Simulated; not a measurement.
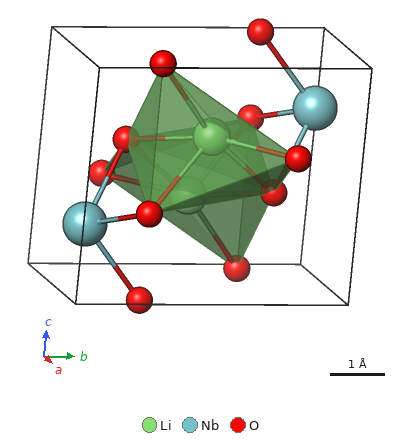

*The structure (polyhedral view of the cell of the calculation, set on other vectors, seen slightly off an axis; polyhedra are completed across the faces of the cell).*

Single-point calculation of LiNbO3

System: LiNbO3 (10 atoms in the cell).
Method: DFT PBEsol, scalar-relativistic, plane waves, PAW, PAW set soft_1, no spin polarisation.

The structure derives from a Materials Project entry. Figures and captions count atoms from 1; the log counts them from 0 in places.

Input:
```yaml
crystal:
  lattice:
    - [2.5126354523, -4.8160395099, 0.0446190129]
    - [2.5126354523, 4.8160395099, 0.0446190129]
    - [-1.1063447018, 0.0, 4.9274259848]
  atoms:
    - { symbol: Li, position: [0.3490310861, 0.6919880945, 0.503963973] }
    - { symbol: Li, position: [0.6509689139, 0.3080119055, 0.496036027] }
    - { symbol: Nb, position: [0.1401201816, 0.8300799611, -0.0365787293] }
    - { symbol: Nb, position: [0.8598798184, 0.1699200389, 0.0365787293] }
    - { symbol: O, position: [0.8546096809, 0.8606553107, 0.7413024426] }
    - { symbol: O, position: [0.1453903191, 0.1393446893, 0.2586975574] }
    - { symbol: O, position: [0.0668784773, 0.4615981139, 0.7732568797] }
    - { symbol: O, position: [0.5273546947, 0.9226319271, 0.2224191108] }
    - { symbol: O, position: [0.9331215227, 0.5384018861, 0.2267431203] }
    - { symbol: O, position: [0.4726453053, 0.0773680729, 0.7775808892] }
basis:
  ecutwfc: 520.0
kpoints:
  mp_grid: { grid: [6, 6, 6] }
hamiltonian:
  xc: pbesol
  pseudopotentials: { kind: paw, paw: { folder: soft_1 } }
scf:
  occupations: { method: gaussian, width: 0.05 }
output:
  forces: true
  stress: true
  eigenvalues: true
  write_density: true
  write_potential: true
  elf: true
  volumetric_format: npy
```

Launch command:
```bash
dft run input.yaml --threads 4 --pin off --max-ram 8192MiB --backend cpu --events-out ev --progress --plain --runs-dir out
```

Log:
```
Warning: [file] the record states the generating functional pbe (its physics header spells it `PBE`), which answers neither for hamiltonian.xc's functional nor for the pbesol family's — results may be inconsistent (PPs are generated against a specific XC)
Warning: [file] the record states the generating functional pbe (its physics header spells it `PBE`), which answers neither for hamiltonian.xc's functional nor for the pbesol family's — results may be inconsistent (PPs are generated against a specific XC)
Warning: [file] the record states the generating functional pbe (its physics header spells it `PBE`), which answers neither for hamiltonian.xc's functional nor for the pbesol family's — results may be inconsistent (PPs are generated against a specific XC)
Engine: dft, x86_64-unknown-linux-gnu
Pseudopotentials: kind: paw
Pseudopotential: Li, paw, valence charge 3, recommended cutoff 420 eV (normal), [file]
Pseudopotential: Nb, paw, valence charge 13, recommended cutoff 420 eV (normal), [file]
Pseudopotential: O, paw, valence charge 6, recommended cutoff 420 eV (normal), [file]
Functional definition: PBEsol
  exchange = pbesol_x
  correlation = pbesol_c
Crystal: 10 atoms, lattice volume = 119.729 Å³
Basis set: ecut = 520 eV, 3213 PW (Γ), exchange–correlation on 90×90×80 points (8 copies of the dense FFT grid, shifted against one another)
Bands: 44, of which v1, the nominal top of the filled ones, is band 34 counted from 1 (33 counted from 0)
Symmetry: 2 space group operations
Space group: P-1 (ITA 2), of the structure as read, at distance tolerance 4.9e-5 Å
k-points: 112 of 216
Non-local potential: Li, projectors of the file, l = 0: 3, l = 1: 2, l = 2: 1
Non-local potential: Nb, projectors of the file, l = 0: 3, l = 1: 2, l = 2: 2, l = 3: 1
Non-local potential: O, projectors of the file, l = 0: 2, l = 1: 2, l = 2: 1
PAW form: soft (Blöchl's): semilocal exchange-correlation on the pseudo side does not see the compensation charge
PAW frozen core: Nb, regenerated for the run's functional, and the local potential with it (the file was generated under x = pbe(κ = 0.804, μ = 0.2195149727645171), c = pbe(β = 0.06672455060314922))
PAW frozen core: O, regenerated for the run's functional, and the local potential with it (the file was generated under x = pbe(κ = 0.804, μ = 0.2195149727645171), c = pbe(β = 0.06672455060314922))
PAW one-centre angular grid: Li, 110 points (default); XC on 64 Gauss nodes
PAW one-centre angular grid: Nb, 590 points (default); XC on 64 Gauss nodes
PAW one-centre angular grid: O, 110 points (default); XC on 64 Gauss nodes
Initial density: superposition of atomic densities (chi_scale 0.1, normalization cell, long waves kept (reshape's long-wave potential 0.05 eV rms))
Initial wavefunctions: pseudopotential atomic-orbital guess
Functional: x = pbesol(κ = 0.804, μ = 0.12345679012345678), c = pbesol(β = 0.046)
SCF iter   1: F=—  HF=-12773.066509 eV  |F-HF|=—  |Δ(HF+E_count)|=         —  Δρ=7.27e-2  dr2=6.65e0  ethr=3.10e-3  ⟨swp⟩=6.1  Hψ=20193  notcnv=0
preconditioner: auto → Resta (q_TF=auto, 2.483 Å⁻¹)  ε∞=4.9  [insulator: Δε(μ)=3.851 eV  Ē_g=11.955 eV  σ=0.050 eV  W_gap=1.00  n_scr=24 (ndim 8)  ℏωp=23.5 eV  f_vac=0.014  D(μ)=0.00/eV (n_scr^D=0)  ε∞_Penn≈4.9]
SCF iter   2: F=—  HF=-12772.053419 eV  |F-HF|=—  |Δ(HF+E_count)|=    1.01e0  Δρ=4.05e-2  dr2=1.14e0  ethr=3.10e-3  ⟨swp⟩=2.5  Hψ=9253  notcnv=0  defer=448
SCF iter   3: F=—  HF=-12771.919819 eV  |F-HF|=—  |Δ(HF+E_count)|=   1.34e-1  Δρ=1.88e-2  dr2=4.24e-1  ethr=1.67e-3  ⟨swp⟩=2.0  Hψ=7114  notcnv=0  defer=448
SCF iter   4: F=—  HF=-12771.870106 eV  |F-HF|=—  |Δ(HF+E_count)|=   4.97e-2  Δρ=5.54e-3  dr2=4.59e-2  ethr=6.23e-4  ⟨swp⟩=2.0  Hψ=7364  notcnv=0  defer=448
SCF iter   5: F=—  HF=-12771.870383 eV  |F-HF|=—  |Δ(HF+E_count)|=   2.77e-4  Δρ=3.01e-3  dr2=1.23e-2  ethr=6.74e-5  ⟨swp⟩=2.0  Hψ=7336  notcnv=0  defer=448
SCF iter   6: F=—  HF=-12771.874005 eV  |F-HF|=—  |Δ(HF+E_count)|=   3.62e-3  Δρ=8.18e-4  dr2=1.40e-3  ethr=1.81e-5  ⟨swp⟩=2.1  Hψ=6887  notcnv=0  defer=447
SCF iter   7: F=—  HF=-12771.875044 eV  |F-HF|=—  |Δ(HF+E_count)|=   1.04e-3  Δρ=4.18e-4  dr2=2.48e-4  ethr=2.06e-6  ⟨swp⟩=2.0  Hψ=6571  notcnv=0  defer=447
SCF iter   8: F=—  HF=-12771.875176 eV  |F-HF|=—  |Δ(HF+E_count)|=   1.32e-4  Δρ=2.50e-4  dr2=7.05e-5  ethr=3.65e-7  ⟨swp⟩=2.0  Hψ=7095  notcnv=0  defer=447
SCF iter   9: F=—  HF=-12771.875246 eV  |F-HF|=—  |Δ(HF+E_count)|=   6.99e-5  Δρ=6.06e-5  dr2=6.27e-6  ethr=1.04e-7  ⟨swp⟩=2.0  Hψ=6538  notcnv=0  defer=447
SCF iter  10: F=—  HF=-12771.875253 eV  |F-HF|=—  |Δ(HF+E_count)|=   7.27e-6  Δρ=1.05e-5  dr2=2.47e-7  ethr=9.22e-9  ⟨swp⟩=2.0  Hψ=6744  notcnv=0  defer=447
SCF iter  11: F=-12771.875253 eV  HF=-12771.875253 eV  |F-HF|=2.41e-8  |Δ(HF+E_count)|=   3.76e-7  Δρ=7.01e-6  dr2=6.01e-8  ethr=1.47e-10  ⟨swp⟩=15.8  Hψ=35225  notcnv=0
SCF 1 converged in 11 iterations: F = -12771.875253 eV  dr2 = 6.01e-8
  greatest PAW one-centre occupation: 1.000 electrons in one spin orbital (limit 2), on the Li atom at site 1 (counted from 0), in its partial waves of l = 0
```

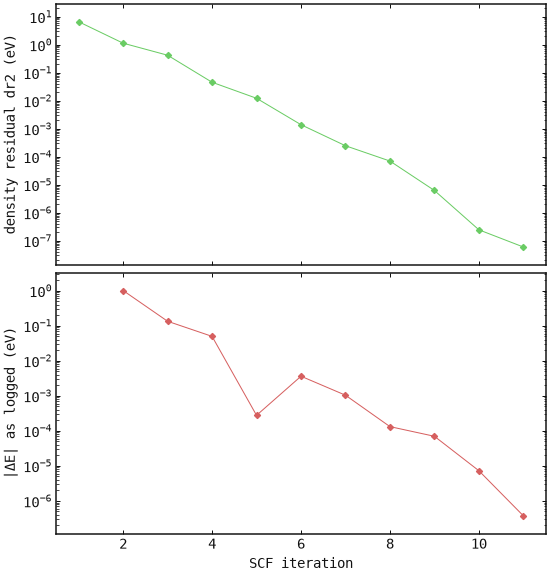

*Convergence of the self-consistent field: density residual dr2 and size of the energy change against the SCF iteration.*

The residual falls at every step.

```
SCF converged after 11 iterations
Free energy (F): -12771.875253 eV
Harris-Foulkes:  -12771.875253 eV  (|F-HF|=2.41e-8)
Internal energy: -12771.875253 eV  (E = F + TS)
E sigma→0 (E₀):  -12771.875253 eV
Fermi energy:    7.208489 eV
--- Per-component energies (eV) ---
  E_band       = -636.485872
  E_kinetic    = 1784.083587
  E_local      = -5132.050362  (includes V_loc(G=0)·N_el)
  E_nonlocal   = 458.623024
  E_hartree    = 1872.234906
  E_xc         = -771.708131
  E_vxc        = -967.857700  (∫ρ·V_xc dr)
  E_paw        = -7034.483704  (= ΣΔE_a)
  E_vpaw       = -523.758566  (= ΣTr[D̂ρ^β])
  E_aug_tail   = 0.001504  (compensation charges beyond the density's cutoff)
  E_ewald      = -3949.165224
  E_core_change = 0.589147  (= ΣΔE_core)
  E_smearing   = -0.000000  (= −TS)
  E_closure    = -0.000000  (closes the sum)
  Σ components = -12771.875253   (vs F -12771.875253, Δ=0.00e0)
--- Forces (eV/Å), atoms counted from 1 ---
  atom   1  Li     0.02241640    -0.15918215     0.07887060
  atom   2  Li    -0.02241640     0.15918215    -0.07887060
  atom   3  Nb     0.75437771     0.18632794    -0.01034141
  atom   4  Nb    -0.75437771    -0.18632794     0.01034141
  atom   5  O     -0.37740530    -0.12473109     1.71888940
  atom   6  O      0.37740530     0.12473109    -1.71888940
  atom   7  O      0.01841689     0.49608069    -0.02019026
  atom   8  O      0.54922877     0.32415441    -0.17486057
  atom   9  O     -0.01841689    -0.49608069     0.02019026
  atom  10  O     -0.54922877    -0.32415441     0.17486057
  max |Σ_I F_I| component: 0.00e0 eV/Å
--- Stress (GPa, compression-positive) ---
       -0.555457       0.873599       1.047594
        0.873600      -5.243224       1.243275
        1.047590       1.243276      -5.310203
  P = ⅓ Tr σ = -3.7030 GPa (-37.030 kbar)
--- Band table (eV; the first three rows and the last of 112) ---
  k-point 0: bands = ["-48.6041", "-48.5196", "-36.5844", "-36.5676", "-25.1805", "-25.0123", "-24.8523", "-24.6448", "-24.6261", "-24.5445", "-11.3192", "-10.4927", "-10.3397", "-10.0553", "-9.8209", "-9.7184", "1.1964", "1.5336", "1.6364", "2.0270", "2.0343", "2.1734", "2.6163", "3.1626", "3.5347", "3.8919", "3.9546", "4.4001", "4.7155", "4.9305", "5.0227", "5.1794", "5.3307", "5.5835", "9.6735", "9.9112", "9.9496", "10.0386", "10.1019", "10.5823", "11.9449", "13.3562", "13.5680", "13.7611"]
  k-point 1: bands = ["-48.6041", "-48.5196", "-36.5845", "-36.5676", "-25.1803", "-25.0122", "-24.8530", "-24.6448", "-24.6262", "-24.5446", "-11.2809", "-10.5189", "-10.3587", "-10.0177", "-9.8189", "-9.7631", "1.3492", "1.5635", "1.6874", "2.0256", "2.0342", "2.2878", "2.6369", "3.1331", "3.3328", "3.8211", "3.9736", "4.4080", "4.7672", "4.7887", "4.9974", "5.1778", "5.3024", "5.4954", "9.6525", "9.9136", "9.9426", "10.0225", "10.1178", "10.5744", "12.1490", "13.3196", "13.6290", "13.8192"]
  k-point 2: bands = ["-48.6040", "-48.5196", "-36.5845", "-36.5676", "-25.1801", "-25.0120", "-24.8543", "-24.6447", "-24.6266", "-24.5447", "-11.1958", "-10.5692", "-10.3856", "-9.9568", "-9.8769", "-9.7977", "1.6256", "1.7223", "1.8340", "2.0361", "2.0750", "2.3946", "2.7009", "3.0317", "3.1623", "3.7323", "3.8256", "4.1426", "4.4898", "4.8395", "4.9751", "5.2825", "5.2884", "5.3708", "9.5892", "9.8619", "9.9583", "9.9984", "10.1501", "10.5727", "12.6388", "13.2666", "13.7300", "13.8897"]
  k-point 111: bands = ["-48.5692", "-48.5548", "-36.5834", "-36.5688", "-25.0787", "-24.9883", "-24.7796", "-24.7450", "-24.6852", "-24.5974", "-10.8216", "-10.7238", "-10.4161", "-10.2256", "-9.8997", "-9.6720", "1.3063", "1.4401", "1.7417", "1.9364", "2.1198", "2.2248", "2.6531", "3.4101", "3.5942", "3.6785", "3.9298", "4.3816", "4.7176", "4.9751", "4.9863", "5.1816", "5.3309", "5.3644", "9.0780", "9.3047", "9.7655", "10.5065", "10.5868", "10.6813", "12.6107", "12.8941", "13.1585", "14.1889"]
```

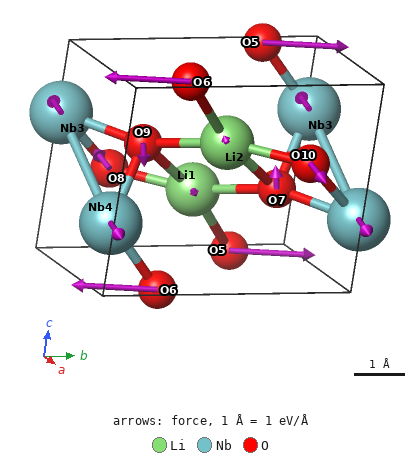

*Forces on the atoms as pink arrows (ball-and-stick view of the cell of the calculation, set on other vectors, seen slightly off an axis; atoms are numbered from 1 in the order of the input).*

The largest act on O5, O6 (1.76 eV/Å); Nb3, Nb4 (0.78 eV/Å); O8, O10 (0.66 eV/Å). The geometry is not a stationary point of this energy.

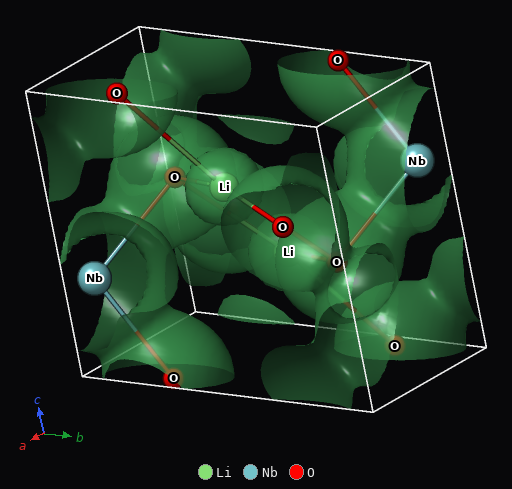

*Isosurface of the valence pseudo-density at 0.4 e/Å³ (green), seen slightly off an axis. Sticks mark near contacts. The outline is the cell set on symmetry axes.*

At this value the density is joined into sheets; it holds about 85 % of the electrons treated as valence (semicore included). It is pinched off along the Li–O (1.93 Å) and Nb–Nb (3.01 Å) contacts. On the grid the lowest density along these lines, outside the cores, is 1 e/Å³ (Nb–O, 1.92 Å), 0.29 e/Å³ (Li–O, 1.93 Å), 0.27 e/Å³ (Nb–Nb, 3.01 Å) and 0.77 e/Å³ (Nb–O, 2.04 Å). In a PAW calculation such maps are meaningful between the atoms, not at the nuclei.

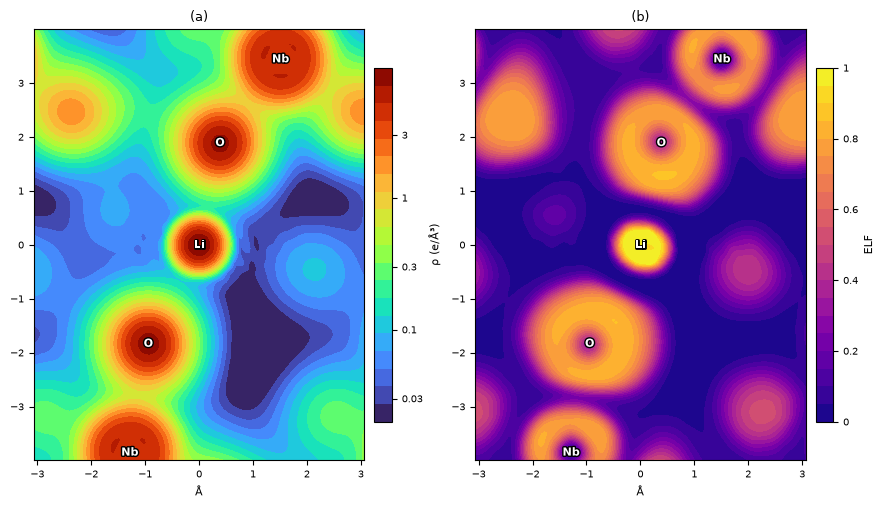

*(a) valence charge density (pseudo); (b) electron localisation function on the (11̄0) plane of the conventional cell.*

Nb–O (1.93 Å): ρ at the midpoint is about 1.1 e/Å³; the ELF peaks at about 0.80 in the valence shell of O, 0.6 Å from its nucleus, and drops to about 0.30 between the two atoms. Li–O (1.93 Å): ρ at the midpoint is about 0.38 e/Å³; the ELF is about 0.60 at the midpoint. Nb–O (2.04 Å): ρ at the midpoint is about 0.79 e/Å³; the ELF peaks at about 0.80 in the valence shell of O, 0.6 Å from its nucleus, and drops to about 0.25 between the two atoms. Li–O (2.07 Å): ρ is about 0.27 e/Å³ halfway; the ELF is about 0.50 at the midpoint. Away from the nuclei the density in this plane falls to 0.01 e/Å³ at its lowest. The strong features right at Li and Nb lie inside the PAW spheres (semicore, d or f shells) and say nothing about bonding.

Results in brief:

- outcome: converged
- space group (tolerance 0.01 Å): P-1 (2)
- electrons treated: 68
- free energy: −12771.8753 eV
- Fermi energy: 7.208 eV
- gap on the k-point mesh: 3.19 eV
- pressure: −3.70 GPa
- largest force (length of the vector): 1.764 eV/Å
- hardware: 4 threads of AMD EPYC (Zen 3), 32 GiB of memory available, shared host
- wall time: 10 s (CPU time 39 s)
- peak memory: 0.9 GiB

The program warns: the PAW datasets were made with another functional.
